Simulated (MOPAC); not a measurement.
# C4H8 (cis-2-butene): PM6-ORG

What is the adiabatic ionisation energy of C4H8 (cis-2-butene) at PM6-ORG? 

The calculation is run with MOPAC 23.2.5.

10 further runs of the same task are left out: 1 that didn't finish, 9 set aside as unsound or not needed.

**Measured values to compare with.**

NIST CCCBDB quotes, for the gas: dipole moment 0.26 D.

From Active Thermochemical Tables, for the gas at 298.15 K: heat of formation -1.8 kcal/mol.

How close the calculation comes is told below.

### 1 The structure to begin with

C4H8 has 12 atoms, charge 0, and is taken as a singlet. As SMILES, `C/C=C\C`. All atoms were displaced at random from a relaxed shape. The run starts from this shape.

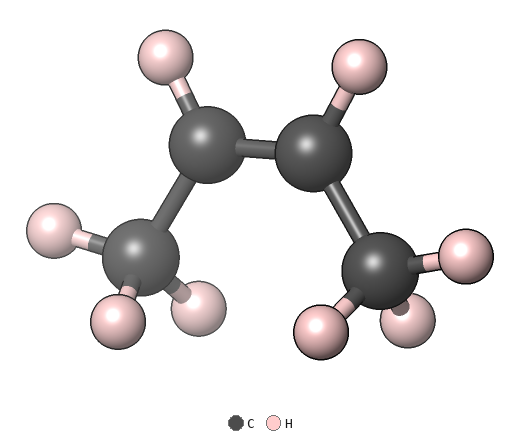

The structure, seen from a chosen angle (carbon dark grey, hydrogen pink).

### 2 A geometry optimisation at PM6-ORG

The input, mol.mop:

```
PM6-ORG SINGLET GNORM=0.02 MULLIK DISP CYCLES=300 GRADIENTS AUX(PRECISION=9) THREADS=1
PM6-ORG optimise

C     -1.018821     1.138718    -0.146645
C     -0.525938     0.202713     0.887350
C      0.403187    -0.720666     0.698549
C      1.098183    -0.888672    -0.609674
H     -1.464507     0.601361    -0.999851
H     -1.791339     1.805870     0.217053
H     -0.210001     1.720277    -0.528366
H     -1.011399     0.291736     1.881150
H      0.704876    -1.341213     1.491836
H      0.382817    -1.170724    -1.404963
H      1.592432     0.030511    -0.918136
H      1.848281    -1.687601    -0.550378
```

Launch:

```
$ mopac mol.mop
```

mol.out:

```text
MOPAC v23.2.5
PM6-ORG CALCULATION RESULTS

 *  PM6-ORG    - The PM6-ORG Hamiltonian to be used
 *  SINGLET    - SPIN STATE DEFINED AS A SINGLET
 *  THREADS=1  - MULTI-THREADING NOT USED
 *  CYCLES=    - DO A MAXIMUM OF 300 STEPS
 *  GNORM      - EXIT WHEN GRADIENT NORM DROPS BELOW 0.020
 *  AUX        - OUTPUT AUXILIARY INFORMATION
 *  GRADIENTS  - ALL GRADIENTS TO BE PRINTED
 *  DISP       - PRINT DISPERSION AND HYDROGEN BOND ENERGIES
 *  MULLIK     - THE MULLIKEN ANALYSIS TO BE PERFORMED
PM6-ORG SINGLET GNORM=0.02 MULLIK DISP CYCLES=300 GRADIENTS AUX(PRECISION=9) THREADS=1
 PM6-ORG optimise

   ATOM   CHEMICAL          X               Y               Z
  NUMBER   SYMBOL      (ANGSTROMS)     (ANGSTROMS)     (ANGSTROMS)

     1       C         -1.01882100  *   1.13871800  *  -0.14664500  *
     2       C         -0.52593800  *   0.20271300  *   0.88735000  *
     3       C          0.40318700  *  -0.72066600  *   0.69854900  *
     4       C          1.09818300  *  -0.88867200  *  -0.60967400  *
     5       H         -1.46450700  *   0.60136100  *  -0.99985100  *
     6       H         -1.79133900  *   1.80587000  *   0.21705300  *
     7       H         -0.21000100  *   1.72027700  *  -0.52836600  *
     8       H         -1.01139900  *   0.29173600  *   1.88115000  *
     9       H          0.70487600  *  -1.34121300  *   1.49183600  *
    10       H          0.38281700  *  -1.17072400  *  -1.40496300  *
    11       H          1.59243200  *   0.03051100  *  -0.91813600  *
    12       H          1.84828100  *  -1.68760100  *  -0.55037800  *

          CARTESIAN COORDINATES

    NO.       ATOM           X           Y           Z

     1         C         -1.0188      1.1387     -0.1466
     2         C         -0.5259      0.2027      0.8873
     3         C          0.4032     -0.7207      0.6985
     4         C          1.0982     -0.8887     -0.6097
     5         H         -1.4645      0.6014     -0.9999
     6         H         -1.7913      1.8059      0.2171
     7         H         -0.2100      1.7203     -0.5284
     8         H         -1.0114      0.2917      1.8811
     9         H          0.7049     -1.3412      1.4918
    10         H          0.3828     -1.1707     -1.4050
    11         H          1.5924      0.0305     -0.9181
    12         H          1.8483     -1.6876     -0.5504

           Empirical Formula: C4 H8  =    12 atoms

      MOLECULAR POINT GROUP   :   C2v

 SINGLET STATE CALCULATION

      RHF CALCULATION, NO. OF DOUBLY OCCUPIED LEVELS = 12

          Geometry optimization using EF

          DIAGONAL MATRIX USED AS START HESSIAN

 CYCLE:     1 TIME:   0.008 TIME LEFT:  2.00D  GRAD.:    75.721 HEAT: -2.316368
 CYCLE:     2 TIME:   0.008 TIME LEFT:  2.00D  GRAD.:    83.523 HEAT: -2.528652
 CYCLE:     3 TIME:   0.008 TIME LEFT:  2.00D  GRAD.:    59.568 HEAT: -3.172998
 CYCLE:     4 TIME:   0.000 TIME LEFT:  2.00D  GRAD.:    46.565 HEAT: -3.305560
 CYCLE:     5 TIME:   0.000 TIME LEFT:  2.00D  GRAD.:    15.990 HEAT: -3.803215
 CYCLE:     6 TIME:   0.008 TIME LEFT:  2.00D  GRAD.:     9.212 HEAT: -3.861848
 CYCLE:     7 TIME:   0.000 TIME LEFT:  2.00D  GRAD.:     6.044 HEAT: -3.882060
 CYCLE:     8 TIME:   0.000 TIME LEFT:  2.00D  GRAD.:     3.946 HEAT: -3.893352
 CYCLE:     9 TIME:   0.008 TIME LEFT:  2.00D  GRAD.:     3.554 HEAT: -3.899604
 CYCLE:    10 TIME:   0.000 TIME LEFT:  2.00D  GRAD.:     5.461 HEAT: -3.899102
 CYCLE:    11 TIME:   0.000 TIME LEFT:  2.00D  GRAD.:     1.891 HEAT: -3.907302
 CYCLE:    12 TIME:   0.008 TIME LEFT:  2.00D  GRAD.:     2.761 HEAT: -3.906228
 CYCLE:    13 TIME:   0.000 TIME LEFT:  2.00D  GRAD.:     1.062 HEAT: -3.910861
 CYCLE:    14 TIME:   0.000 TIME LEFT:  2.00D  GRAD.:     0.990 HEAT: -3.912114
 CYCLE:    15 TIME:   0.000 TIME LEFT:  2.00D  GRAD.:     0.673 HEAT: -3.913347
 CYCLE:    16 TIME:   0.008 TIME LEFT:  2.00D  GRAD.:     0.657 HEAT: -3.914755
 CYCLE:    17 TIME:   0.000 TIME LEFT:  2.00D  GRAD.:     0.743 HEAT: -3.915745
 CYCLE:    18 TIME:   0.000 TIME LEFT:  2.00D  GRAD.:     0.738 HEAT: -3.917040
 CYCLE:    19 TIME:   0.008 TIME LEFT:  2.00D  GRAD.:     0.818 HEAT: -3.917898
 CYCLE:    20 TIME:   0.000 TIME LEFT:  2.00D  GRAD.:     0.531 HEAT: -3.918668
 CYCLE:    21 TIME:   0.000 TIME LEFT:  2.00D  GRAD.:     0.402 HEAT: -3.919282
 CYCLE:    22 TIME:   0.000 TIME LEFT:  2.00D  GRAD.:     0.276 HEAT: -3.920009
 CYCLE:    23 TIME:   0.008 TIME LEFT:  2.00D  GRAD.:     0.208 HEAT: -3.920093
 CYCLE:    24 TIME:   0.000 TIME LEFT:  2.00D  GRAD.:     0.148 HEAT: -3.920365
 CYCLE:    25 TIME:   0.000 TIME LEFT:  2.00D  GRAD.:     0.126 HEAT: -3.920441
 CYCLE:    26 TIME:   0.000 TIME LEFT:  2.00D  GRAD.:     0.125 HEAT: -3.920497
 CYCLE:    27 TIME:   0.008 TIME LEFT:  2.00D  GRAD.:     0.097 HEAT: -3.920532
 CYCLE:    28 TIME:   0.000 TIME LEFT:  2.00D  GRAD.:     0.083 HEAT: -3.920559
 CYCLE:    29 TIME:   0.000 TIME LEFT:  2.00D  GRAD.:     0.065 HEAT: -3.920575
 CYCLE:    30 TIME:   0.000 TIME LEFT:  2.00D  GRAD.:     0.070 HEAT: -3.920561
 CYCLE:    31 TIME:   0.008 TIME LEFT:  2.00D  GRAD.:     0.054 HEAT: -3.920571
 CYCLE:    32 TIME:   0.000 TIME LEFT:  2.00D  GRAD.:     0.034 HEAT: -3.920580
 CYCLE:    33 TIME:   0.000 TIME LEFT:  2.00D  GRAD.:     0.028 HEAT: -3.920574
 CYCLE:    34 TIME:   0.000 TIME LEFT:  2.00D  GRAD.:     0.028 HEAT: -3.920572
 CYCLE:    35 TIME:   0.008 TIME LEFT:  2.00D  GRAD.:     0.025 HEAT: -3.920575
 CYCLE:    36 TIME:   0.000 TIME LEFT:  2.00D  GRAD.:     0.023 HEAT: -3.920574
 CYCLE:    37 TIME:   0.000 TIME LEFT:  2.00D  GRAD.:     0.026 HEAT: -3.920576
 CYCLE:    38 TIME:   0.000 TIME LEFT:  2.00D  GRAD.:     0.025 HEAT: -3.920579
 CYCLE:    39 TIME:   0.008 TIME LEFT:  2.00D  GRAD.:     0.051 HEAT: -3.920613
 CYCLE:    40 TIME:   0.000 TIME LEFT:  2.00D  GRAD.:     0.026 HEAT: -3.920590
 CYCLE:    41 TIME:   0.000 TIME LEFT:  2.00D  GRAD.:     0.026 HEAT: -3.920597
 CYCLE:    42 TIME:   0.000 TIME LEFT:  2.00D  GRAD.:     0.026 HEAT: -3.920595
 CYCLE:    43 TIME:   0.008 TIME LEFT:  2.00D  GRAD.:     0.047 HEAT: -3.920566
 CYCLE:    44 TIME:   0.000 TIME LEFT:  2.00D  GRAD.:     0.029 HEAT: -3.920583
 CYCLE:    45 TIME:   0.000 TIME LEFT:  2.00D  GRAD.:     0.029 HEAT: -3.920577
 CYCLE:    46 TIME:   0.000 TIME LEFT:  2.00D  GRAD.:     0.027 HEAT: -3.920578
 CYCLE:    47 TIME:   0.008 TIME LEFT:  2.00D  GRAD.:     0.091 HEAT: -3.920556
 CYCLE:    48 TIME:   0.000 TIME LEFT:  2.00D  GRAD.:     0.024 HEAT: -3.920578
 CYCLE:    49 TIME:   0.000 TIME LEFT:  2.00D  GRAD.:     0.023 HEAT: -3.920577
 CYCLE:    50 TIME:   0.000 TIME LEFT:  2.00D  GRAD.:     0.023 HEAT: -3.920567

 HEAT OF FORMATION IS ESSENTIALLY STATIONARY

 -------------------------------------------------------------------------------
 PM6-ORG SINGLET GNORM=0.02 MULLIK DISP CYCLES=300 GRADIENTS AUX(PRECISION=9) THREADS=1
 PM6-ORG optimise

     GEOMETRY OPTIMISED USING EIGENVECTOR FOLLOWING (EF).
     SCF FIELD WAS ACHIEVED

                              PM6-ORG CALCULATION

          FINAL HEAT OF FORMATION =         -3.92057 KCAL/MOL =     -16.40365 KJ/MOL

          TOTAL ENERGY            =     -13781.72780 KCAL/MOL = ELECTRONIC ENERGY + CORE-CORE REPULSION
          ENERGY OF ATOMS         =      13784.20373 KCAL/MOL
                              SUM =          2.47593 KCAL/MOL
          DISPERSION ENERGY       =        -18.40496 KCAL/MOL
          H - H CORRECTION ENERGY =         12.00846 KCAL/MOL
                              SUM =         -3.92057 KCAL/MOL = FINAL HEAT OF FORMATION

          TOTAL ENERGY            =       -597.63228 EV
          ELECTRONIC ENERGY       =      -2227.84680 EV
          CORE-CORE REPULSION     =       1630.21452 EV
          COSMO AREA              =        109.78 SQUARE ANGSTROMS
          COSMO VOLUME            =         95.09 CUBIC ANGSTROMS

          GRADIENT NORM           =          0.02310          =       0.00667 PER ATOM
          IONIZATION POTENTIAL    =          9.704143 EV
          HOMO LUMO ENERGIES (EV) =         -9.704  1.841
          NO. OF FILLED LEVELS    =         12
          MOLECULAR WEIGHT        =         56.1072         POINT GROUP:  C2v

          MOLECULAR DIMENSIONS (Angstroms)

            Atom       Atom       Distance
            H    12    H     6     5.14129
            H     8    H     7     2.94361
            H    11    H     5     1.67794

          SCF CALCULATIONS        =         57

          WALL-CLOCK TIME         =      0.125 SECONDS
          COMPUTATION TIME        =      0.128 SECONDS

       FINAL  POINT  AND  DERIVATIVES

   PARAMETER     ATOM    TYPE            VALUE        GRADIENT
      1          1  C    CARTESIAN X    -1.030869     -0.008745  KCAL/ANGSTROM
      2          1  C    CARTESIAN Y     1.146169     -0.007537  KCAL/ANGSTROM
      3          1  C    CARTESIAN Z    -0.149094     -0.005709  KCAL/ANGSTROM
      4          2  C    CARTESIAN X    -0.542950     -0.001113  KCAL/ANGSTROM
      5          2  C    CARTESIAN Y     0.201661      0.000172  KCAL/ANGSTROM
      6          2  C    CARTESIAN Z     0.901106     -0.001604  KCAL/ANGSTROM
      7          3  C    CARTESIAN X     0.408362      0.000326  KCAL/ANGSTROM
      8          3  C    CARTESIAN Y    -0.711642      0.003971  KCAL/ANGSTROM
      9          3  C    CARTESIAN Z     0.695433      0.001582  KCAL/ANGSTROM
     10          4  C    CARTESIAN X     1.107063      0.008350  KCAL/ANGSTROM
     11          4  C    CARTESIAN Y    -0.905520      0.004694  KCAL/ANGSTROM
     12          4  C    CARTESIAN Z    -0.611200      0.005422  KCAL/ANGSTROM
     13          5  H    CARTESIAN X    -1.461884     -0.001015  KCAL/ANGSTROM
     14          5  H    CARTESIAN Y     0.605700     -0.004774  KCAL/ANGSTROM
     15          5  H    CARTESIAN Z    -1.002017     -0.001499  KCAL/ANGSTROM
     16          6  H    CARTESIAN X    -1.799178     -0.001260  KCAL/ANGSTROM
     17          6  H    CARTESIAN Y     1.824443     -0.004625  KCAL/ANGSTROM
     18          6  H    CARTESIAN Z     0.236435     -0.001136  KCAL/ANGSTROM
     19          7  H    CARTESIAN X    -0.212556     -0.003468  KCAL/ANGSTROM
     20          7  H    CARTESIAN Y     1.760985     -0.000224  KCAL/ANGSTROM
     21          7  H    CARTESIAN Z    -0.546677     -0.004398  KCAL/ANGSTROM
     22          8  H    CARTESIAN X    -1.013332     -0.002106  KCAL/ANGSTROM
     23          8  H    CARTESIAN Y     0.291643     -0.000671  KCAL/ANGSTROM
     24          8  H    CARTESIAN Z     1.875801      0.001341  KCAL/ANGSTROM
     25          9  H    CARTESIAN X     0.717947      0.006065  KCAL/ANGSTROM
     26          9  H    CARTESIAN Y    -1.370286      0.003565  KCAL/ANGSTROM
     27          9  H    CARTESIAN Z     1.501495      0.000871  KCAL/ANGSTROM
     28         10  H    CARTESIAN X     0.399590      0.006355  KCAL/ANGSTROM
     29         10  H    CARTESIAN Y    -1.178754     -0.001034  KCAL/ANGSTROM
     30         10  H    CARTESIAN Z    -1.405019      0.000372  KCAL/ANGSTROM
     31         11  H    CARTESIAN X     1.607544     -0.003290  KCAL/ANGSTROM
     32         11  H    CARTESIAN Y     0.015429      0.003600  KCAL/ANGSTROM
     33         11  H    CARTESIAN Z    -0.938433      0.001870  KCAL/ANGSTROM
     34         12  H    CARTESIAN X     1.864827     -0.000099  KCAL/ANGSTROM
     35         12  H    CARTESIAN Y    -1.694024      0.002861  KCAL/ANGSTROM
     36         12  H    CARTESIAN Z    -0.556246      0.002889  KCAL/ANGSTROM

   ATOM   CHEMICAL          X               Y               Z
  NUMBER   SYMBOL      (ANGSTROMS)     (ANGSTROMS)     (ANGSTROMS)

     1       C         -1.03086906  *   1.14616891  *  -0.14909356  *
     2       C         -0.54295038  *   0.20166149  *   0.90110568  *
     3       C          0.40836240  *  -0.71164232  *   0.69543254  *
     4       C          1.10706316  *  -0.90552030  *  -0.61119970  *
     5       H         -1.46188383  *   0.60570046  *  -1.00201671  *
     6       H         -1.79917763  *   1.82444286  *   0.23643462  *
     7       H         -0.21255621  *   1.76098504  *  -0.54667718  *
     8       H         -1.01333234  *   0.29164337  *   1.87580064  *
     9       H          0.71794712  *  -1.37028554  *   1.50149476  *
    10       H          0.39958953  *  -1.17875450  *  -1.40501944  *
    11       H          1.60754431  *   0.01542924  *  -0.93843323  *
    12       H          1.86482707  *  -1.69402400  *  -0.55624645  *

                             CARTESIAN COORDINATES

   1    C       -1.030869056     1.146168914    -0.149093558
   2    C       -0.542950376     0.201661489     0.901105683
   3    C        0.408362400    -0.711642316     0.695432537
   4    C        1.107063160    -0.905520296    -0.611199697
   5    H       -1.461883831     0.605700464    -1.002016713
   6    H       -1.799177627     1.824442861     0.236434616
   7    H       -0.212556214     1.760985039    -0.546677184
   8    H       -1.013332345     0.291643371     1.875800639
   9    H        0.717947119    -1.370285541     1.501494762
  10    H        0.399589531    -1.178754497    -1.405019436
  11    H        1.607544315     0.015429242    -0.938433227
  12    H        1.864827073    -1.694024002    -0.556246453

           Empirical Formula: C4 H8  =    12 atoms

      MOLECULAR POINT GROUP   :   C2v

                  EIGENVALUES
 -25.53203 -23.84474 -22.23541 -18.12907 -17.47285 -15.38037 -14.86419 -14.17493
 -13.97636 -12.86541 -12.20154  -9.70414   1.84145   4.56328   4.90561   5.85055
   6.00432   6.22225   6.39293   6.45041   6.54649   6.59679   6.77529   7.27676

              NET ATOMIC CHARGES AND DIPOLE CONTRIBUTIONS

  ATOM NO.   TYPE          CHARGE      No. of ELECS.   s-Pop       p-Pop
    1          C          -0.151586        4.1516     0.97322     3.17837
    2          C          -0.074370        4.0744     1.03479     3.03958
    3          C          -0.074367        4.0744     1.03479     3.03957
    4          C          -0.151595        4.1516     0.97322     3.17838
    5          H           0.058271        0.9417     0.94173
    6          H           0.052515        0.9475     0.94748
    7          H           0.058186        0.9418     0.94181
    8          H           0.056983        0.9430     0.94302
    9          H           0.056994        0.9430     0.94301
   10          H           0.058267        0.9417     0.94173
   11          H           0.058193        0.9418     0.94181
   12          H           0.052509        0.9475     0.94749
 DIPOLE           X         Y         Z       TOTAL
 POINT-CHG.     0.021     0.081    -0.262     0.275
 HYBRID         0.010     0.041    -0.135     0.142
 SUM            0.031     0.122    -0.397     0.417

          ATOMIC ORBITAL ELECTRON POPULATIONS

     Atom    s        px        py        pz
    1  C   0.97322   1.07509   1.05344   1.04983
    2  C   1.03479   1.01426   1.00314   1.02218
    3  C   1.03479   1.00911   1.02087   1.00959
    4  C   0.97322   1.06660   1.08214   1.02964
    5  H   0.94173
    6  H   0.94748
    7  H   0.94181
    8  H   0.94302
    9  H   0.94301
   10  H   0.94173
   11  H   0.94181
   12  H   0.94749

           MULLIKEN POPULATION ANALYSIS

        MULLIKEN POPULATIONS AND CHARGES

      NO.  ATOM   POPULATION      CHARGE
        1    C     4.192704     -0.192704
        2    C     4.097282     -0.097282
        3    C     4.097277     -0.097277
        4    C     4.192715     -0.192715
        5    H     0.927373      0.072627
        6    H     0.933160      0.066840
        7    H     0.927453      0.072547
        8    H     0.922029      0.077971
        9    H     0.922017      0.077983
       10    H     0.927374      0.072626
       11    H     0.927448      0.072552
       12    H     0.933167      0.066833

 *                    *
 * JOB ENDED NORMALLY *
 *                    *

 TOTAL JOB TIME:             0.12 SECONDS

 == MOPAC DONE ==
```

Run time: 0.16 s. Hardware: 1 thread of Arm Neoverse N1, shared host.

Steps, from the record of the run:

```tsv
step	energy from the first frame kept (eV)	largest force (eV/Å)
0	0.0000	2.3236
2	-0.0371	1.7798
4	-0.0645	0.4429
6	-0.0679	0.1784
8	-0.0687	0.0786
10	-0.0690	0.0384
12	-0.0691	0.0232
14	-0.0693	0.0124
16	-0.0694	0.0141
18	-0.0694	0.0237
20	-0.0695	0.0071
22	-0.0695	0.0048
24	-0.0696	0.0038
26	-0.0696	0.0022
28	-0.0696	0.0016
30	-0.0696	0.0014
32	-0.0696	0.0006
34	-0.0696	0.0006
36	-0.0696	0.0006
38	-0.0696	0.0011
40	-0.0696	0.0005
42	-0.0696	0.0010
44	-0.0696	0.0007
46	-0.0696	0.0016
48	-0.0696	0.0005
49	-0.0696	0.0006
```

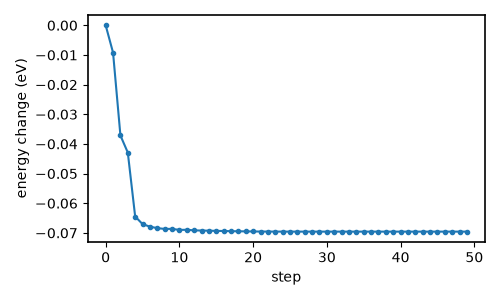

Energy along the run.

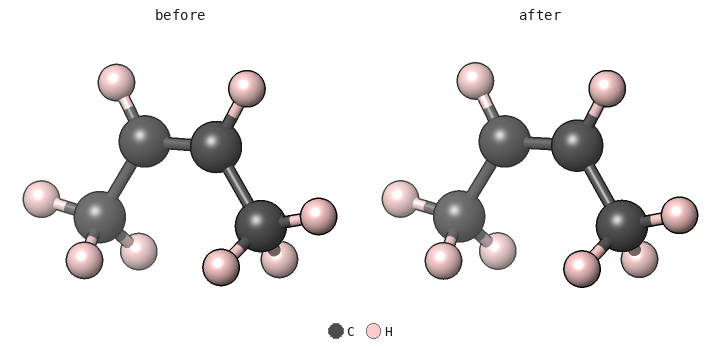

Before and after, at one scale.

After the run. Bond lengths: C1–C2 1.494 Å, C2–C3 1.335 Å, C3–C4 1.494 Å, C1–H5 1.098 Å, C1–H6 1.095 Å, C1–H7 1.098 Å, C2–H8 1.086 Å, C3–H9 1.086 Å, C4–H10 1.098 Å, C4–H11 1.098 Å, C4–H12 1.095 Å. Some angles: C1–C2–C3 123.8°, C2–C3–C4 123.8°, C1–C2–H8 115.9°, C3–C2–H8 120.2°, C2–C1–H5 111.3°, C2–C1–H6 111.9°, C2–C1–H7 111.4°, C2–C3–H9 120.3°, C4–C3–H9 115.9°, C3–C4–H10 111.3°.

[end of part 1 of 2]
